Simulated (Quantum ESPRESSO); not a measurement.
# Near-edge structure at the O K edge of TiZnO3 (R3c), part 4 of 4

Aim: the near-edge shape at the O K edge of TiZnO3 (R3c), and what the core hole does to it.

Quantum ESPRESSO 7.5; X-ray absorption near-edge structure, plane-wave PAW LDA, one-electron final states by a Lanczos continued fraction.

So far. Step 8 (Spectrum with FCH, O atom 5): Main maxima below 24 eV (height): 0.3 eV (1.29), 3.7 eV (1.77), 6.7 eV (1.20), 8.7 eV (1.52), 12.1 eV (1.64) and 16.5 eV (0.75). A K edge sees empty p states; the first features are O p mixed into the empty d states of the Ti neighbours, and the broad ones above probably into the cations' higher empty bands. Ti is d⁰ and octahedral here, so the pair, 3.3 eV apart, is its t₂g and e_g bands.

## (12) Spectrum with XCH, O atom 5

Changed against the first core-hole run: core hole to XCH.

The input, xspectra.in:

```
&input_xspectra
   calculation='xanes_dipole', edge='K'
   prefix='x', outdir='tmp', xiabs=3, xe0=9.7813
   xonly_plot=.false., x_save_file='xanes.sav'
   xniter=3000, xcheck_conv=20, xerror=0.005
   xcoordcrys=.false., xepsilon(1)=1, xepsilon(2)=0, xepsilon(3)=0
/
&plot
   xnepoint=413, xemin=-10, xemax=45, terminator=.true., cut_occ_states=.true.
   xgamma=0.4
/
&pseudos
   filecore='../O.wfc'
/
&cut_occ
   cut_desmooth=0.1, cut_stepl=0.05, cut_stepu=0.05, cut_ierror=1e-5
/
6 6 6 0 0 0
```

The run is started by

```bash
> OMP_NUM_THREADS=1 mpirun --oversubscribe --bind-to none -np 4 xspectra.x -nk 4 -in xspectra.in > xspectra.out
```

What it wrote:

```text
     [... banner and references ...]
Reading input_file

     calculation: xanes_dipole

     xepsilon  [cartesian coordinates]:   1.000000   0.000000   0.000000

     xonly_plot: FALSE
        => complete calculation: Lanczos + spectrum plot

     filecore (core-wavefunction file): ../O.wfc

     main plot parameters:
        cut_occ_states: TRUE
        gamma_mode:  constant
        -> using xgamma [eV]:  0.40
        xemin [eV]: -10.00
        xemax [eV]:  45.00
        xnepoint:  413
        xe0 [eV]:   9.781300 (energy zero read in input file)

[...]
Results of STEP 1 successfully written in x_save_file
     x_save_file name:
     ->  xanes.sav
     x_save_file version:  2

     ... End STEP 1 ...

     ... Begin STEP 2 ...

     The spectrum is calculated using the following parameters:
        xe0 [eV]:    9.7813
        the occupied states are elimintate from the spectrum
        xemin [eV]: -10.00
        xemax [eV]:  45.00
        xnepoint:  413
        constant broadening parameter [eV]:    0.400
        Core level energy [eV]:  -543.1
         (from electron binding energy of neutral atoms in X-ray data booklet)

     Cross-section successfully written in xanes.dat

     ... End STEP 2 ...

                                END JOB XSpectra
```

Run time: 3.2 min. Hardware: 4 MPI ranks of AMD EPYC 9R45, shared host; peak memory 0.23 GiB; 13 min of CPU time.

| E (eV) | first run | this run |
| --- | --- | --- |
| -2.0 | 0.08 | 0.09 |
| -1.0 | 0.18 | 0.19 |
| 0.0 | 0.98 | 0.98 |
| 1.0 | 0.92 | 1.00 |
| 2.0 | 0.95 | 1.21 |
| 3.0 | 1.49 | 1.97 |
| 4.0 | 1.64 | 1.31 |
| 5.0 | 0.76 | 0.72 |
| 6.0 | 0.68 | 1.14 |
| 7.0 | 1.17 | 1.08 |
| 8.0 | 1.09 | 1.40 |
| 9.0 | 1.42 | 0.85 |
| 10.0 | 0.91 | 1.09 |
| 11.0 | 1.22 | 1.61 |
| 12.0 | 1.63 | 1.29 |
| 13.0 | 1.25 | 0.96 |
| 14.0 | 0.87 | 0.66 |
| 15.0 | 0.65 | 0.66 |
| 16.0 | 0.68 | 0.69 |
| 17.0 | 0.70 | 0.58 |
| 18.0 | 0.57 | 0.41 |
| 19.0 | 0.40 | 0.36 |
| 20.0 | 0.36 | 0.43 |
| 21.0 | 0.44 | 0.64 |
| 22.0 | 0.64 | 0.64 |
| 23.0 | 0.63 | 0.73 |
| 24.0 | 0.72 | 0.72 |
| 25.0 | 0.71 | 0.79 |
| 26.0 | 0.79 | 0.87 |
| 27.0 | 0.88 | 0.73 |
| 28.0 | 0.75 | 0.68 |
| 29.0 | 0.69 | 0.76 |
| 30.0 | 0.77 | 0.81 |
| 31.0 | 0.84 | 0.86 |
| 32.0 | 0.90 | 0.96 |

The scaled spectrum changes by 28 % r.m.s. The highest intensity below 16 eV goes from 3.7 eV (1.77) to 3.4 eV (2.15).

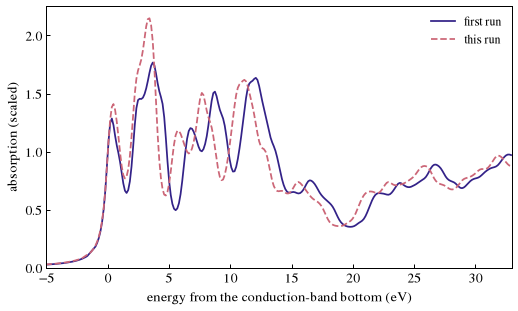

The effect of the change (core hole to XCH).

The photon energy of the zero moves by +0.52 eV.

## (13) The atom with a core hole

The transition-state run needs a data set with half a core electron removed.

The input, O.lda-n-kjpaw-1shch.ld1.in:

```
&input
   title='O', zed=8., rel=1, iswitch=3, dft='PZ',
   config='1s1.5 2s2 2p4.5'
/
&inputp
   file_pseudopw='O.lda-n-kjpaw-1shch.UPF', author='',
   lpaw=.true.,
   pseudotype=3,
   lloc=-1,
   rcloc=1.1,
   which_augfun='PSQ',
   rmatch_augfun_nc=.true.,
   nlcc=.true.,
   new_core_ps=.true.,
   rcore=0.7,
   tm=.true.,
   zval=6.5,
   lgipaw_reconstruction=.true., use_paw_as_gipaw=.true.
/
4
2S  1  0  2.00  0.00  1.00  1.30  0.0
2S  1  0  0.00  1.00  1.00  1.30  0.0
2P  2  1  4.50  0.00  0.90  1.35  0.0
2P  2  1  0.00  0.05  0.90  1.35  0.0
```

The run is started by

```bash
> ld1.x < O.lda-n-kjpaw-1shch.ld1.in > O.lda-n-kjpaw-1shch.ld1.out
```

What it wrote:

```text
     [... banner and references ...]
PAW data will be used for GIPAW calculation
     --------------------------- All-electron run ----------------------------

     O
     scalar relativistic calculation

     atomic number is  8.00
     dft =PZ   lsd =0 sic =0 latt =0  beta=0.20 tr2=1.0E-14
     Exchange-correlation= PZ
                           (   1   1   0   0   0   0   0)
     mesh =1095 r(mesh) =  99.04343 a.u. xmin = -7.00 dx = 0.01250
     1 Ry =  13.60569312 eV, c = 137.03599908

     n l     nl                  e(Ry)          e(Ha)          e(eV)
[...]
2 1     2P   1( 4.50)       -0.76947       -0.76948        0.00001

     eps = 2.4E-17  iter =  4

     Etot =    -130.075694 Ry,     -65.037847 Ha,   -1769.769971 eV
     Etotps =   -44.927355 Ry,     -22.463677 Ha,    -611.267805 eV

     Ekin =      40.340910 Ry,      20.170455 Ha,     548.866042 eV
     Encl =    -105.243412 Ry,     -52.621706 Ha,   -1431.909565 eV
     Ehrt =      34.026261 Ry,      17.013130 Ha,     462.950861 eV
     Ecxc =     -14.051114 Ry,      -7.025557 Ha,    -191.175143 eV
     (Ecc =      -0.129215 Ry,      -0.064608 Ha,      -1.758062 eV)

     ---------------------- End of pseudopotential test ----------------------
```

The job ended after 0.81 s (1 MPI rank; peak memory 0.13 GiB).

## (14) Cell with HCH, O atom 5

The holes are 5.1 Å apart. Half a hole is Slater's transition state, a compromise that weakens the attraction.

Changed against the first core-hole run: core hole from full to half.

The input, scf.in:

```
&control
   calculation='scf', prefix='x', pseudo_dir='../pp', outdir='tmp', tprnfor=.true.
/
&system
   ibrav=0, nat=10, ntyp=4, nbnd=46
   ecutwfc=52, ecutrho=560
   occupations='fixed'
   tot_charge=0.5
/
&electrons
   conv_thr=1.0e-07, electron_maxstep=120
   mixing_beta=0.5
/
ATOMIC_SPECIES
Zn 1.0 Zn.lda-dn-kjpaw.UPF
Ti 1.0 Ti.lda-spn-kjpaw.UPF
O0 1.0 O.lda-n-kjpaw-1shch.UPF
O 1.0 O.lda-n-kjpaw.UPF
CELL_PARAMETERS angstrom
  -2.57095593 4.45302630 0.00000000
  2.57095593 4.45302630 0.00000000
  -2.57095593 -1.48434210 -4.65056689
ATOMIC_POSITIONS crystal
Zn   0.72030300 0.55939400 0.83909100
Zn   0.22030300 0.55939400 0.33909100
Ti   0.99898600 0.00202800 0.00304200
Ti   0.49898600 0.00202800 0.50304200
O0   0.89392800 0.46837600 0.18975800
O    0.27861800 0.82745400 0.18975800
O    0.63769600 0.08368600 0.18975800
O    0.77861800 0.08368600 0.68975800
O    0.39392800 0.82745400 0.68975800
O    0.13769600 0.46837600 0.68975800
K_POINTS automatic
5 5 5 0 0 0
```

The run is started by

```bash
> OMP_NUM_THREADS=1 mpirun --oversubscribe --bind-to none -np 4 pw.x -nk 4 -in scf.in > scf.out
```

What it wrote:

```text
     [... banner and references ...]
[banner, memory and clock lines left out]
G-vector sticks info

     bravais-lattice index     =            0
     lattice parameter (alat)  =       9.7168  a.u.
     unit-cell volume          =     718.5920 (a.u.)^3
     number of atoms/cell      =           10
     number of atomic types    =            4
     number of electrons       =        84.00
     number of Kohn-Sham states=           46
     kinetic-energy cutoff     =      52.0000  Ry
     charge density cutoff     =     560.0000  Ry
     scf convergence threshold =      1.0E-07
     mixing beta               =       0.5000
     number of iterations used =            8  plain     mixing
     Exchange-correlation= SLA  PZ   NOGX NOGC
                           (   1   1   0   0   0   0   0)

     celldm(1)=   9.716805  celldm(2)=   0.000000  celldm(3)=   0.000000
     celldm(4)=   0.000000  celldm(5)=   0.000000  celldm(6)=   0.000000

     crystal axes: (cart. coord. in units of alat)
               a(1) = (  -0.500000   0.866025   0.000000 )
               a(2) = (   0.500000   0.866025   0.000000 )
               a(3) = (  -0.500000  -0.288675  -0.904443 )

     reciprocal axes: (cart. coord. in units 2 pi/alat)
               b(1) = ( -1.000000  0.577350  0.368551 )
               b(2) = (  1.000000  0.577350 -0.737102 )
               b(3) = (  0.000000  0.000000 -1.105653 )

     PseudoPot. #1 for Zn:     Pseudo is Projector augmented-wave + core cor, Zval = 12.0

     PseudoPot. #2 for Ti:     Pseudo is Projector augmented-wave + core cor, Zval = 12.0

     ../pp/O.lda-n-kjpaw-1shch.UPF
     Pseudo is Projector augmented-wave + core cor, Zval =  6.5
[...]
total energy              =   -1087.09262422 Ry
     estimated scf accuracy    <       0.00000045 Ry

     iteration # 15     ecut=    52.00 Ry     beta= 0.50
     Davidson diagonalization with overlap
     ethr =  5.39E-10,  avg # of iterations =  2.2

     End of self-consistent calculation

          k = 0.0000 0.0000 0.0000 (  4569 PWs)   bands (ev):

   -48.0057 -47.7254 -24.6830 -24.5672 -24.5312 -24.3576 -24.3129 -24.2750
   -10.3039  -8.9005  -8.0724  -7.9073  -7.7193  -7.6402   2.1506   2.6389
     2.8574   2.9460   3.2182   3.3583   3.5584   3.5982   3.6176   3.7891
     3.7972   3.9097   3.9584   4.2707   4.7904   4.8228   4.8549   5.2141
     5.3789   5.4718   5.8610   6.5591   6.9375   7.0838   7.3769   7.4327
     7.9750   8.0248  10.8135  10.8233  11.1435  11.5492

     [... bands of 62 further k-points ...]

     highest occupied, lowest unoccupied level (ev):     8.0248   10.7499

!    total energy              =   -1087.09262422 Ry
     total all-electron energy =    -11461.447328 Ry
     estimated scf accuracy    <       0.00000007 Ry

     The total energy is the sum of the following terms:
     one-electron contribution =    -249.46526977 Ry
     hartree contribution      =     192.90985015 Ry
     xc contribution           =    -173.94308670 Ry
     ewald contribution        =    -501.47589259 Ry
     one-center paw contrib.   =    -355.11822531 Ry

     convergence has been achieved in  15 iterations

     Forces acting on atoms (cartesian axes, Ry/au):

     atom    1 type  1   force =     0.01321901    0.00029427    0.01292567
     atom    2 type  1   force =    -0.00951372    0.01714138   -0.01485688
     atom    3 type  2   force =    -0.03658684   -0.04912512    0.02615251
[...]
atom    9 type  4   force =     0.00307137    0.00428378    0.00066375
     atom   10 type  4   force =    -0.00231987    0.00117712   -0.00178057

     Total force =     0.088377     Total SCF correction =     0.000627

     XML data file, charge density, pseudopotentials, collected wavefunctions
```

The job ended after 84 s (4 MPI ranks; peak memory 0.33 GiB; 5.5 min of CPU time).

Energy with the hole: -155940.935 eV, cores included.

## (15) Spectrum with HCH, O atom 5

Changed against the first core-hole run: core hole from full to half.

Edit xspectra.in of step 12 so:

```diff
@@ -2,3 +2,3 @@
    calculation='xanes_dipole', edge='K'
-   prefix='x', outdir='tmp', xiabs=3, xe0=9.7813
+   prefix='x', outdir='tmp', xiabs=3, xe0=9.3874
    xonly_plot=.false., x_save_file='xanes.sav'
```

The run is started by

```bash
> OMP_NUM_THREADS=1 mpirun --oversubscribe --bind-to none -np 4 xspectra.x -nk 4 -in xspectra.in > xspectra.out
```

What it wrote:

```text
     [... banner and references ...]
Reading input_file

     calculation: xanes_dipole

     xepsilon  [cartesian coordinates]:   1.000000   0.000000   0.000000

     xonly_plot: FALSE
        => complete calculation: Lanczos + spectrum plot

     filecore (core-wavefunction file): ../O.wfc

     main plot parameters:
        cut_occ_states: TRUE
        gamma_mode:  constant
        -> using xgamma [eV]:  0.40
        xemin [eV]: -10.00
        xemax [eV]:  45.00
        xnepoint:  413
        xe0 [eV]:   9.387400 (energy zero read in input file)

[...]
Results of STEP 1 successfully written in x_save_file
     x_save_file name:
     ->  xanes.sav
     x_save_file version:  2

     ... End STEP 1 ...

     ... Begin STEP 2 ...

     The spectrum is calculated using the following parameters:
        xe0 [eV]:    9.3874
        the occupied states are elimintate from the spectrum
        xemin [eV]: -10.00
        xemax [eV]:  45.00
        xnepoint:  413
        constant broadening parameter [eV]:    0.400
        Core level energy [eV]:  -543.1
         (from electron binding energy of neutral atoms in X-ray data booklet)

     Cross-section successfully written in xanes.dat

     ... End STEP 2 ...

                                END JOB XSpectra
```

It took 3.3 min on 4 MPI ranks; peak memory 0.23 GiB; 13 min of CPU time.

| E (eV) | first run | this run |
| --- | --- | --- |
| -2.0 | 0.08 | 0.08 |
| -1.0 | 0.18 | 0.18 |
| 0.0 | 0.98 | 0.94 |
| 1.0 | 0.92 | 1.02 |
| 2.0 | 0.95 | 0.82 |
| 3.0 | 1.49 | 1.51 |
| 4.0 | 1.64 | 1.80 |
| 5.0 | 0.76 | 0.75 |
| 6.0 | 0.68 | 0.71 |
| 7.0 | 1.17 | 1.08 |
| 8.0 | 1.09 | 1.02 |
| 9.0 | 1.42 | 1.51 |
| 10.0 | 0.91 | 0.80 |
| 11.0 | 1.22 | 1.13 |
| 12.0 | 1.63 | 1.57 |
| 13.0 | 1.25 | 1.32 |
| 14.0 | 0.87 | 0.90 |
| 15.0 | 0.65 | 0.69 |
| 16.0 | 0.68 | 0.71 |
| 17.0 | 0.70 | 0.69 |
| 18.0 | 0.57 | 0.57 |
| 19.0 | 0.40 | 0.37 |
| 20.0 | 0.36 | 0.34 |
| 21.0 | 0.44 | 0.41 |
| 22.0 | 0.64 | 0.57 |
| 23.0 | 0.63 | 0.57 |
| 24.0 | 0.72 | 0.64 |
| 25.0 | 0.71 | 0.63 |
| 26.0 | 0.79 | 0.69 |
| 27.0 | 0.88 | 0.77 |
| 28.0 | 0.75 | 0.65 |
| 29.0 | 0.69 | 0.62 |
| 30.0 | 0.77 | 0.68 |
| 31.0 | 0.84 | 0.74 |
| 32.0 | 0.90 | 0.78 |

Against the first run the r.m.s. difference is 7 %. The highest intensity below 16 eV goes from 3.7 eV (1.77) to 3.7 eV (1.88).

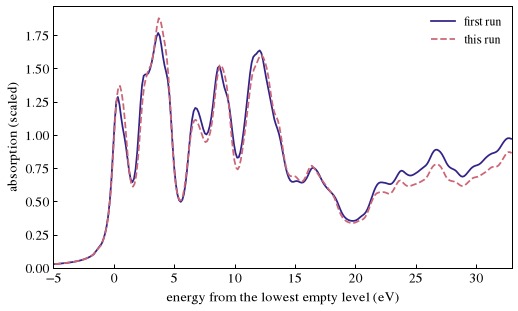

The effect of the change (core hole from full to half).

## (16) Cell with FCH, O atom 5

Another set-up is tried: limit of SCF steps to 4.

Edit scf.in of step 14 so:

```diff
@@ -7,6 +7,6 @@
    occupations='fixed'
-   tot_charge=0.5
+   tot_charge=1
 /
 &electrons
-   conv_thr=1.0e-07, electron_maxstep=120
+   conv_thr=1.0e-07, electron_maxstep=4
    mixing_beta=0.5
@@ -16,3 +16,3 @@
 Ti 1.0 Ti.lda-spn-kjpaw.UPF
-O0 1.0 O.lda-n-kjpaw-1shch.UPF
+O0 1.0 O.lda-n-kjpaw-1sch.UPF
 O 1.0 O.lda-n-kjpaw.UPF
```

The run is started by

```bash
> OMP_NUM_THREADS=1 mpirun --oversubscribe --bind-to none -np 4 pw.x -nk 4 -in scf.in > scf.out
```

What it wrote:

```text
     [... banner and references ...]
[banner, memory and clock lines left out]
G-vector sticks info

     bravais-lattice index     =            0
     lattice parameter (alat)  =       9.7168  a.u.
     unit-cell volume          =     718.5920 (a.u.)^3
     number of atoms/cell      =           10
     number of atomic types    =            4
     number of electrons       =        84.00
     number of Kohn-Sham states=           46
     kinetic-energy cutoff     =      52.0000  Ry
     charge density cutoff     =     560.0000  Ry
[...]
iteration #  3     ecut=    52.00 Ry     beta= 0.50
     Davidson diagonalization with overlap
     ethr =  4.15E-03,  avg # of iterations =  2.0

     total energy              =   -1093.22278582 Ry
     estimated scf accuracy    <       0.23119726 Ry

     iteration #  4     ecut=    52.00 Ry     beta= 0.50
     Davidson diagonalization with overlap
     ethr =  2.75E-04,  avg # of iterations =  4.8

     total energy              =   -1093.27238656 Ry
     estimated scf accuracy    <       0.19236429 Ry

     End of self-consistent calculation

     convergence NOT achieved after   4 iterations: stopping

     XML data file, charge density
```

It took 22 s on 4 MPI ranks; peak memory 0.31 GiB.

The step limit was set too low: the run stopped before it met its threshold, however near it may have come, and gives no result to build on.

## (17) With and without the hole

Both curves are counted from their own zero, so only the shift of weight within the empty states shows.

| E (eV) | no hole | FCH |
| --- | --- | --- |
| -2.0 | 0.08 | 0.08 |
| -1.0 | 0.17 | 0.18 |
| 0.0 | 0.82 | 0.98 |
| 1.0 | 1.21 | 0.92 |
| 2.0 | 0.75 | 0.95 |
| 3.0 | 1.43 | 1.49 |
| 4.0 | 2.03 | 1.64 |
| 5.0 | 0.74 | 0.76 |
| 6.0 | 0.79 | 0.68 |
| 7.0 | 0.97 | 1.17 |
| 8.0 | 1.02 | 1.09 |
| 9.0 | 1.60 | 1.42 |
| 10.0 | 0.74 | 0.91 |
| 11.0 | 1.11 | 1.22 |
| 12.0 | 1.52 | 1.63 |
| 13.0 | 1.35 | 1.25 |
| 14.0 | 0.91 | 0.87 |
| 15.0 | 0.71 | 0.65 |
| 16.0 | 0.78 | 0.68 |
| 17.0 | 0.70 | 0.70 |
| 18.0 | 0.60 | 0.57 |
| 19.0 | 0.36 | 0.40 |
| 20.0 | 0.34 | 0.36 |
| 21.0 | 0.42 | 0.44 |
| 22.0 | 0.53 | 0.64 |
| 23.0 | 0.54 | 0.63 |
| 24.0 | 0.59 | 0.72 |
| 25.0 | 0.58 | 0.71 |
| 26.0 | 0.64 | 0.79 |
| 27.0 | 0.68 | 0.88 |
| 28.0 | 0.57 | 0.75 |
| 29.0 | 0.58 | 0.69 |
| 30.0 | 0.61 | 0.77 |
| 31.0 | 0.66 | 0.84 |
| 32.0 | 0.71 | 0.90 |

With each curve scaled to its own mean, the area from −2 to 6 eV with the hole is 7.3 against 7.6, and the centre of weight from −1 to 20 eV moves by -0.0 eV (first and strongest maxima below 20 eV: 0.7 eV (1.45), 3.9 eV (2.05), 9.0 eV (1.60) and 12.5 eV (1.61) without the hole, 0.3 eV (1.29), 3.7 eV (1.77), 8.7 eV (1.52) and 12.1 eV (1.64) with it), a small effect on these measures.

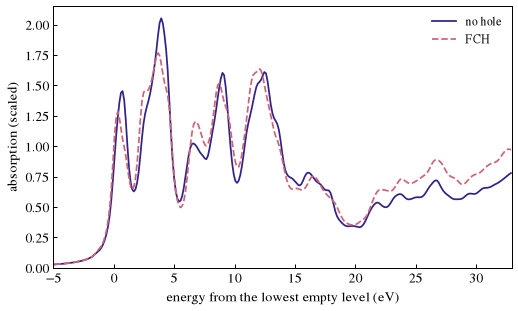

The O K edge with and without the core hole, each from its own zero; the highest intensity below 16 eV lies at 3.7 eV with the hole.

## (18) Summary of results

* absorber and edge: O K, atom 5 of the ground-state input (counted from 1)
* surroundings: 1 Ti at 1.87 Å, 1 Zn at 2.03 Å, 1 Ti at 2.16 Å and 1 Zn at 2.28 Å (4-fold, site symmetry 1)
* highest intensity below 16 eV: 3.7 eV above the zero, height 1.77
* photon energy of the zero, with the added terms: 525.3 eV (raw 534.1 eV; LDA puts this hole about 4 eV below PBE, itself good to a few eV)

What this shows: The O K edge of atom 5, with 1 Ti at 1.87 Å, 1 Zn at 2.03 Å, 1 Ti at 2.16 Å and 1 Zn at 2.28 Å (4-fold, site symmetry 1), has its highest intensity of the first 16 eV at 3.7 eV above the zero, near 529 eV in photon energy (LDA puts this hole about 4 eV below PBE, itself good to a few eV), 1.8 times the mean level of the first 20 eV (Lorentzian half width 0.4 eV). With each curve scaled to its own mean, the area from −2 to 6 eV with the hole is 7.3 against 7.6, and the centre of weight from −1 to 20 eV moves by -0.0 eV (first and strongest maxima below 20 eV: 0.7 eV (1.45), 3.9 eV (2.05), 9.0 eV (1.60) and 12.5 eV (1.61) without the hole, 0.3 eV (1.29), 3.7 eV (1.77), 8.7 eV (1.52) and 12.1 eV (1.64) with it), a small effect on these measures. Changing the core hole to XCH alters the shape by 28 % r.m.s., so the choice matters here. Changing the core hole from full to half alters the shape by 7 % r.m.s., so the result is insensitive to this choice. At the O K edge of atom 5 polarisation matters most near 12.5 eV, where the curves differ by 0.7 on this scale. The holes are only 5.1 Å apart, so the shape is probably not converged with cell size; no larger cell was run here. Lifetime broadening is put in by hand, and intensities beyond about 20 eV depend on it and on the partial waves; weight that the partial waves miss at high energy is lost. The structure is a computed Materials Project entry and may be a hypothetical form.

[Banner, clock and machine lines of the logs are left out without a mark of their own.]

[Logs are printed without paths, hosts, clocks, repeated set-up lines and the standing remarks that a program may print on its own settings, such as how far it seeks lower states.]

[Hosts, paths, dates, database ids (printed as entryN), source tags and the programs' standing remarks are cut or masked in the printed files.]

[Lists of maxima count a maximum above −3 eV only where it reaches 4 % of the highest in the window and stands out from its surroundings by 2 % of it (1.5 % where it reaches 55 %); shoulders and weaker maxima are passed over, and of the rest the first, up to two pre-edge ones and the few strongest are named.]
